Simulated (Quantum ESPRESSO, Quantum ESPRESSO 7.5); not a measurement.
## Work function and surface energy of Na(110) against thickness

Aim: how the work function and the surface energy of Na(110) settle with the number of layers.

Calculated with Quantum ESPRESSO 7.5; plane-wave DFT, PBE, GBRV ultrasoft pseudopotentials.

Experimental background.

For Na (polycrystalline sample, no single face), “Anisotropic work function of elemental crystals” (2019, arxiv:1902.07811) quotes earlier work: work function, loosely compared (polycrystalline sample, no single face) 2.75 eV.

## Step 1: Set-up

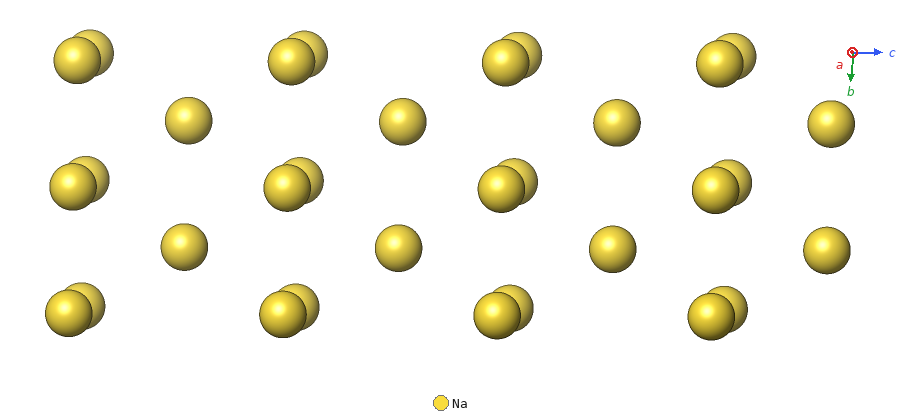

The starting structure, seen from the side, with the c axis across the page (sodium yellow). 1×2×1 cells are drawn. Some periodic images of atoms are drawn too.

The cell holds 8 atoms: 8 Na. Cell: a = 3.663 Å, b = 3.663 Å, c = 35.937 Å, α = 90.0°, β = 90.0°, γ = 70.5°. It derives from Na. Vacuum lies along c.

Coordinates:

```cif
data_structure
_symmetry_space_group_name_H-M 'P 1'
_symmetry_Int_Tables_number 1
_cell_length_a 3.6633
_cell_length_b 3.6633
_cell_length_c 35.9374
_cell_angle_alpha 90.000
_cell_angle_beta 90.000
_cell_angle_gamma 70.529
_cell_volume 454.69
loop_
_atom_site_label
_atom_site_type_symbol
_atom_site_fract_x
_atom_site_fract_y
_atom_site_fract_z
_atom_site_occupancy
Na1 Na 0.00000 0.00000 0.20870 1
Na2 Na 0.50000 0.50000 0.29193 1
Na3 Na 0.00000 0.00000 0.37516 1
Na4 Na 0.50000 0.50000 0.45839 1
Na5 Na 0.00000 0.00000 0.54161 1
Na6 Na 0.50000 0.50000 0.62484 1
Na7 Na 0.00000 0.00000 0.70807 1
Na8 Na 0.50000 0.50000 0.79130 1
```

## Step 2: The script

ASE writes the inputs, starts pw.x and reads the results. Under ESM bc1 the zero of energy of a symmetric slab is the vacuum, so the work function is minus the Fermi level.

run.py

```python
import json
import numpy as np
from ase.build import bcc110
from ase.calculators.espresso import Espresso, EspressoProfile

profile = EspressoProfile(command='mpirun -n 4 pw.x -nk 4', pseudo_dir='../pseudo')
pseudopotentials = {'Na': 'na_pbe_v1.5.uspp.F.UPF'}
system = {'ecutwfc': 40, 'ecutrho': 200, 'occupations': 'smearing', 'smearing': 'mv', 'degauss': 0.02}


def calculator(name, kpts, **extra):
    data = dict(control=dict(tprnfor=True, verbosity='high', disk_io='none'),
                system=system | extra,
                electrons=dict(conv_thr=1e-07, mixing_beta=0.4, mixing_mode='local-TF',
                               electron_maxstep=100))
    return Espresso(profile=profile, directory=name, pseudopotentials=pseudopotentials, kpts=kpts, input_data=data)


def centre(atoms):
    z = atoms.positions[:, 2]
    atoms.positions[:, 2] -= (z.max() + z.min()) / 2  # ESM wants the slab about z = 0
    return atoms


rows = []
for n in [3, 4, 5, 6, 7, 8]:
    slab = centre(bcc110('Na', size=(1, 1, n), a=4.23, vacuum=7.5, periodic=True))
    slab.set_initial_magnetic_moments([0.0] * n)
    slab.calc = calculator(f'n{n}', (8, 10, 1), assume_isolated='esm', esm_bc='bc1')
    energy = slab.get_potential_energy()
    work = -slab.calc.get_fermi_level()
    force = slab.get_forces()[-1, 2]
    rows.append([n, energy, work, force])
    print(f'{n} layers: E = {energy:.5f} eV, work function {work:.3f} eV, force on the top atom {force:+.3f} eV/A')

n, energy = np.array(rows)[:, :2].T
slope, offset = np.polyfit(n[1:], energy[1:], 1)
area = np.linalg.norm(np.cross(*slab.cell[:2]))
gamma = offset / (2 * area) * 16.0218
print(f'bulk energy from the slope {slope:.5f} eV an atom; unrelaxed surface energy {gamma:.3f} J/m^2')
json.dump(dict(rows=rows, slope=slope, gamma=gamma), open('result.json', 'w'))
```

On the command line:

```sh
OMP_NUM_THREADS=1 python run.py
```

The log of the run:

```text
3 layers: E = -3891.39480 eV, work function 2.920 eV, force on the top atom -0.035 eV/A
4 layers: E = -5188.63455 eV, work function 2.876 eV, force on the top atom -0.036 eV/A
5 layers: E = -6485.87632 eV, work function 2.819 eV, force on the top atom -0.040 eV/A
6 layers: E = -7783.12928 eV, work function 2.804 eV, force on the top atom -0.033 eV/A
7 layers: E = -9080.36634 eV, work function 2.830 eV, force on the top atom -0.025 eV/A
8 layers: E = -10377.60786 eV, work function 2.819 eV, force on the top atom -0.025 eV/A
bulk energy from the slope -1297.24366 eV an atom; unrelaxed surface energy 0.215 J/m^2
```

Wall time 14 min (4 MPI ranks of Arm Neoverse V2, shared host); peak memory 1.4 GiB; 54 min of CPU time.

The input that ASE wrote for the first run, and its log:

```
&CONTROL
   verbosity        = 'high'
   tprnfor          = .true.
   disk_io          = 'none'
   pseudo_dir       = '../pseudo'
/
&SYSTEM
   ecutwfc          = 40
   ecutrho          = 200
   occupations      = 'smearing'
   degauss          = 0.02
   smearing         = 'mv'
   assume_isolated  = 'esm'
   esm_bc           = 'bc1'
   ntyp             = 1
   nat              = 3
   ibrav            = 0
/
&ELECTRONS
   electron_maxstep = 100
   conv_thr         = 1e-07
   mixing_mode      = 'local-TF'
   mixing_beta      = 0.4
/
&IONS
/
&CELL
/
&FCP
/
&RISM
/
ATOMIC_SPECIES
Na 22.98976928 na_pbe_v1.5.uspp.F.UPF

K_POINTS automatic
8 10 1  0 0 0

CELL_PARAMETERS angstrom
4.23000000000000 0.00000000000000 0.00000000000000
2.11500000000000 2.99106168441910 0.00000000000000
0.00000000000000 0.00000000000000 20.98212336883819

ATOMIC_POSITIONS angstrom
Na 0.0000000000 0.0000000000 -2.9910616844  
Na 0.0000000000 2.9910616844 0.0000000000  
Na 0.0000000000 0.0000000000 2.9910616844
```

```text
Program PWSCF v.7.5 starts
[citation notice left out]

     Parallel version (MPI & OpenMP), running on       4 processor cores
     Number of MPI processes:                 4
     Threads/MPI process:                     1

     MPI processes distributed on     1 nodes
[... 1 line left out ...]

Warning: card &CELL ignored
Warning: card &FCP ignored
Warning: card &RISM ignored

     Current dimensions of program PWSCF are:
     Max number of different atomic species (ntypx) = 10
     Max number of k-points (npk) =  40000
     Max angular momentum in pseudopotentials (lmaxx) =  4
     Message from routine setup:
     using ibrav=0 with symmetry is DISCOURAGED, use correct ibrav instead

     K-points division:     npool     =       4
     Subspace diagonalization in iterative solution of the eigenvalue problem:
     a serial algorithm will be used

     G-vector sticks info
     --------------------
     sticks:   dense  smooth     PW     G-vecs:    dense   smooth      PW
     Sum         713     571    181                85563    61025   10955

     Using Slab Decomposition

     bravais-lattice index     =            0
     lattice parameter (alat)  =       7.9935  a.u.
     unit-cell volume          =    1791.4792 (a.u.)^3
     number of atoms/cell      =            3
     number of atomic types    =            1
     number of electrons       =        27.00
     number of Kohn-Sham states=           18
     kinetic-energy cutoff     =      40.0000  Ry
     charge density cutoff     =     200.0000  Ry
     scf convergence threshold =      1.0E-07
     mixing beta               =       0.4000
     number of iterations used =            8  local-TF  mixing
     Exchange-correlation=  SLA  PW   PBX  PBC
                           (   1   4   3   4   0   0   0)

     Effective Screening Medium Method
     =================================
     Boundary Conditions: Vacuum-Slab-Vacuum
     total charge in unit cell        =   0.0000
     grid points for fit at edges     =        4

[... 10 lines left out ...]
     PseudoPot. # 1 for Na read from file:
     ../pseudo/na_pbe_v1.5.uspp.F.UPF
     Pseudo is Ultrasoft, Zval =  9.0
     Generated by new atomic code, or converted to UPF format
     Using radial grid of  819 points,  5 beta functions with:
                l(1) =   0
                l(2) =   0
                l(3) =   1
                l(4) =   1
                l(5) =   2
     Q(r) pseudized with  8 coefficients,  rinner =    1.250   1.250   1.250
                                                       1.250   1.250

     atomic species   valence    mass     pseudopotential
     Na                9.00    22.98977     Na( 1.00)

      8 Sym. Ops., with inversion, found

                                    s                        frac. trans.

      isym =  1     identity

 cryst.   s( 1) = (     1          0          0      )
[... 443 lines left out ...]

   -56.1612 -56.1612 -55.9492 -28.0902 -28.0897 -28.0664 -28.0664 -28.0649
   -28.0648 -27.8695 -27.8624 -27.8563  -5.8727  -4.9980  -3.5941  -2.2041
    -0.8128   0.2288

     occupation numbers
     1.0000   1.0000   1.0000   1.0000   1.0000   1.0000   1.0000   1.0000
     1.0000   1.0000   1.0000   1.0000   1.0000   1.0000   1.0112   0.0000
     0.0000   0.0000

[... 304 lines left out ...]

     the Fermi energy is    -2.9195 ev

!    total energy              =    -286.01226726 Ry
     estimated scf accuracy    <       0.00000005 Ry
     smearing contrib. (-TS)   =      -0.00025996 Ry
     internal energy E=F+TS    =    -286.01200731 Ry

     The total energy is F=E-TS. E is the sum of the following terms:
     one-electron contribution =     823.70806703 Ry
     hartree contribution      =    -415.34280752 Ry
     xc contribution           =     -42.88544728 Ry
     ewald contribution        =    -651.49181954 Ry

     convergence has been achieved in  13 iterations

     Forces acting on atoms (cartesian axes, Ry/au):

     atom    1 type  1   force =     0.00000000    0.00000000    0.00135969
     atom    2 type  1   force =     0.00000000   -0.00000000    0.00000000
     atom    3 type  1   force =     0.00000000    0.00000000   -0.00135969
     The non-local contrib.  to forces
     atom    1 type  1   force =     0.00000000    0.00000000   -0.14495130
     atom    2 type  1   force =     0.00000000    0.00000000    0.00000000
     atom    3 type  1   force =     0.00000000    0.00000000    0.14495130
     The ionic contribution  to forces
     atom    1 type  1   force =    -0.00000000   -0.00000000  -44.75769791
     atom    2 type  1   force =     0.00000000    0.00000000    0.00000000
     atom    3 type  1   force =    -0.00000000   -0.00000000   44.75769791
     The local contribution  to forces
     atom    1 type  1   force =     0.00000000    0.00000000   44.90308304
     atom    2 type  1   force =     0.00000000   -0.00000000   -0.00000354
     atom    3 type  1   force =    -0.00000000   -0.00000000  -44.90309012
     The core correction contribution to forces
     atom    1 type  1   force =     0.00000000    0.00000000    0.00000000
     atom    2 type  1   force =     0.00000000    0.00000000    0.00000000
     atom    3 type  1   force =     0.00000000    0.00000000    0.00000000
     The Hubbard contrib.    to forces
     atom    1 type  1   force =     0.00000000    0.00000000    0.00000000
     atom    2 type  1   force =     0.00000000    0.00000000    0.00000000
     atom    3 type  1   force =     0.00000000    0.00000000    0.00000000
     The SCF correction term to forces
     atom    1 type  1   force =    -0.00000000    0.00000000    0.00092232
     atom    2 type  1   force =     0.00000000    0.00000000   -0.00000000
     atom    3 type  1   force =    -0.00000000    0.00000000   -0.00092232

     Total force =     0.001923     Total SCF correction =     0.001304
     SCF correction compared to forces is large: reduce conv_thr to get better values
     Message from routine punch:
     Nothing written, as per user request (disk_io='none')

[... 1 line left out ...]

[... 1 line left out ...]

[... 1 line left out ...]

[... 3 lines left out ...]

[... 1 line left out ...]

[... 2 lines left out ...]

[... 1 line left out ...]

[... 1 line left out ...]

=------------------------------------------------------------------------------=
   JOB DONE.
=------------------------------------------------------------------------------=
```

Numbers from this step:

| Quantity | Value |
| --- | --- |
| surface energy | 0.2147 J/m² |
| work function of the thickest slab | 2.819 eV |

Work function against layers:

```csv
layers,work function (eV)
3.00,2.92
4.00,2.88
5.00,2.82
6.00,2.80
7.00,2.83
8.00,2.82
```

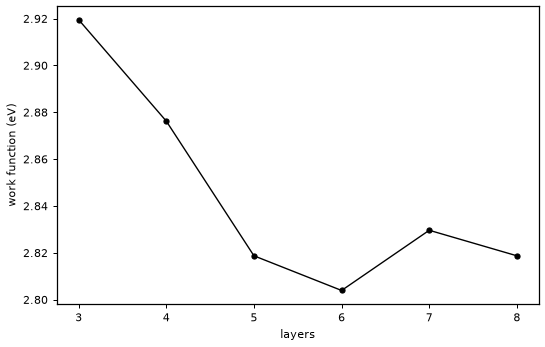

Work function against layers.

Table of force on the top atom along the normal by layers:

```csv
layers,force on the top atom along the normal (eV/Å)
3.00,-0.0350
4.00,-0.0361
5.00,-0.0405
6.00,-0.0328
7.00,-0.0248
8.00,-0.0254
```

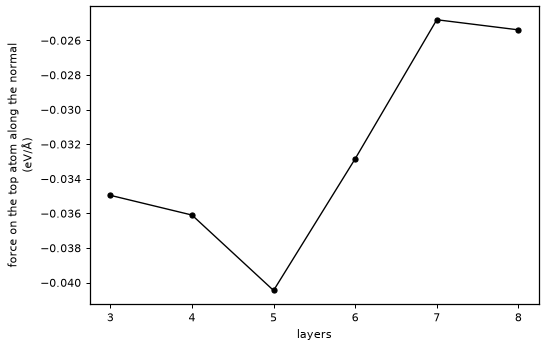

Force on the top atom along the normal, plotted against layers.

Table of energy less the bulk line's slope by layers:

```csv
layers,energy less the bulk line's slope (meV)
3.00,336
4.00,340
5.00,342
6.00,333
7.00,339
8.00,341
```

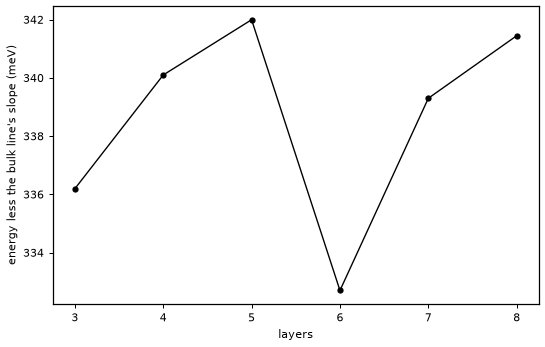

Energy less the bulk line's slope against layers.

## Step 3: The script: PBE, PseudoDojo norm-conserving

Level of this step: plane-wave DFT, PBE, PseudoDojo norm-conserving pseudopotentials (Quantum ESPRESSO 7.5).

run.py is the input of step 2 with these lines changed:

```diff
@@ -6,4 +6,4 @@
 profile = EspressoProfile(command='mpirun -n 4 pw.x -nk 4', pseudo_dir='../pseudo')
-pseudopotentials = {'Na': 'na_pbe_v1.5.uspp.F.UPF'}
-system = {'ecutwfc': 40, 'ecutrho': 200, 'occupations': 'smearing', 'smearing': 'mv', 'degauss': 0.02}
+pseudopotentials = {'Na': 'Na.dojo-sr-pbe-0.4.1-standard.upf'}
+system = {'ecutwfc': 76, 'ecutrho': 304, 'occupations': 'smearing', 'smearing': 'mv', 'degauss': 0.02}
```

On the command line:

```sh
OMP_NUM_THREADS=1 python run.py
```

The log of the run:

```text
3 layers: E = -3731.48680 eV, work function 2.917 eV, force on the top atom -0.030 eV/A
4 layers: E = -4975.42448 eV, work function 2.879 eV, force on the top atom -0.010 eV/A
5 layers: E = -6219.36305 eV, work function 2.820 eV, force on the top atom -0.032 eV/A
6 layers: E = -7463.31419 eV, work function 2.804 eV, force on the top atom -0.027 eV/A
7 layers: E = -8707.24710 eV, work function 2.832 eV, force on the top atom -0.036 eV/A
8 layers: E = -9951.18771 eV, work function 2.818 eV, force on the top atom -0.009 eV/A
bulk energy from the slope -1243.94105 eV an atom; unrelaxed surface energy 0.215 J/m^2
```

Run time: 40 min. Hardware: 4 MPI ranks; peak memory 2.7 GiB.

This step gave:

```
surface energy                     : 0.2146 J/m²
work function of the thickest slab : 2.818 eV
```

The work function by layers:

```csv
layers,work function (eV)
3.00,2.92
4.00,2.88
5.00,2.82
6.00,2.80
7.00,2.83
8.00,2.82
```

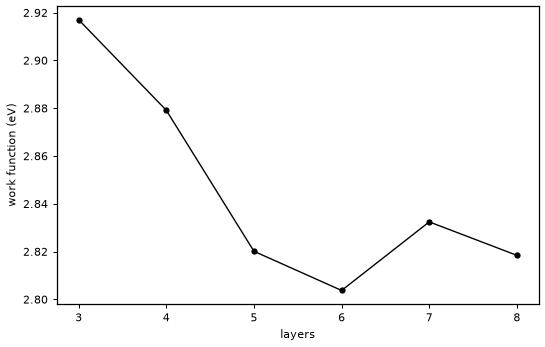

Work function, plotted against layers.

The force on the top atom along the normal by layers:

```csv
layers,force on the top atom along the normal (eV/Å)
3.00,-0.0303
4.00,-0.00970
5.00,-0.0321
6.00,-0.0266
7.00,-0.0359
8.00,-0.00864
```

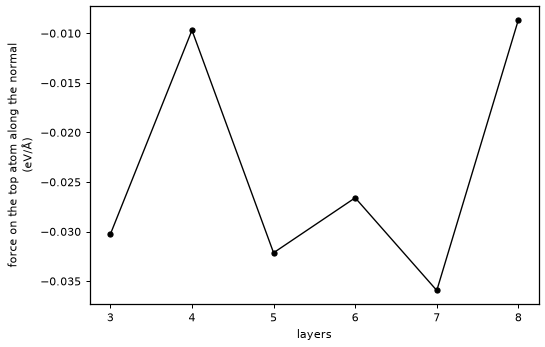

Force on the top atom along the normal, plotted against layers.

The energy less the bulk line's slope by layers:

```csv
layers,energy less the bulk line's slope (meV)
3.00,336
4.00,340
5.00,342
6.00,332
7.00,340
8.00,341
```

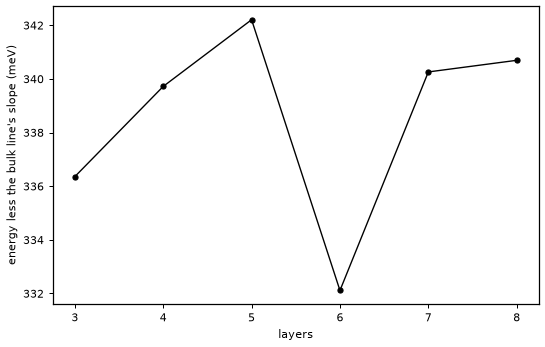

Energy less the bulk line's slope against layers.

## Step 4: By hand

γ = (E_N − N e_bulk)/(2A). The excess of the thickest slab is 0.341 eV and A = 12.652 Å²: 0.341/(2 × 12.652) × 16.02 = 0.22 J/m² (1 eV/Å² = 16.02 J/m²); the fit's intercept gives 0.21.

## Step 5: What came out

```yaml
work_function_of_the_thickest_slab_pbe_gbrv_ultrasoft: 2.82 eV
unrelaxed_surface_energy_pbe_gbrv_ultrasoft: 0.21 J/m²
work_function_of_the_thickest_slab_pbe_pseudodojo_norm_conserving: 2.82 eV
unrelaxed_surface_energy_pbe_pseudodojo_norm_conserving: 0.21 J/m²
```

The thickest slab gives a work function of 2.82 eV and the series an unrelaxed surface energy of 0.21 J/m² (PBE, GBRV ultrasoft). The work function swings by 0.12 eV over 3 to 8 layers and by 0.01 eV over the last step; confined states crossing the Fermi level and the finite mesh both contribute. From 4 layers on it stays within 0.1 eV. The top atom feels almost no force. The slabs are cut from the bulk at the tabulated lattice constant and not relaxed; the surface energy comes from a straight line through the energies of all but the thinnest slab.

Comparison with the measured values:

```
                                                                     quantity  measured        PBE, GBRV  PBE, PseudoDojo
work function, loosely compared (polycrystalline sample, no single face) (eV)      2.75  2.82 (+0.07 eV)  2.82 (+0.07 eV)
```

Measured values from arxiv:1902.07811 (2019).

How well it matches: A polycrystal averages over faces, so this is a loose comparison.

[Logs are printed without paths, hosts, clocks, repeated set-up lines and the standing remarks that a program may print on its own settings, such as how far it seeks lower states.]

[Hosts, paths, dates, database ids (printed as entryN), source tags and the programs' standing remarks are cut or masked in the printed files.]

[Maps of the electrostatic potential energy from the unnamed code leave out the sawtooth potential of an applied field or a dipole correction, so their vacuum need not be flat; planar profiles and work functions include it.]
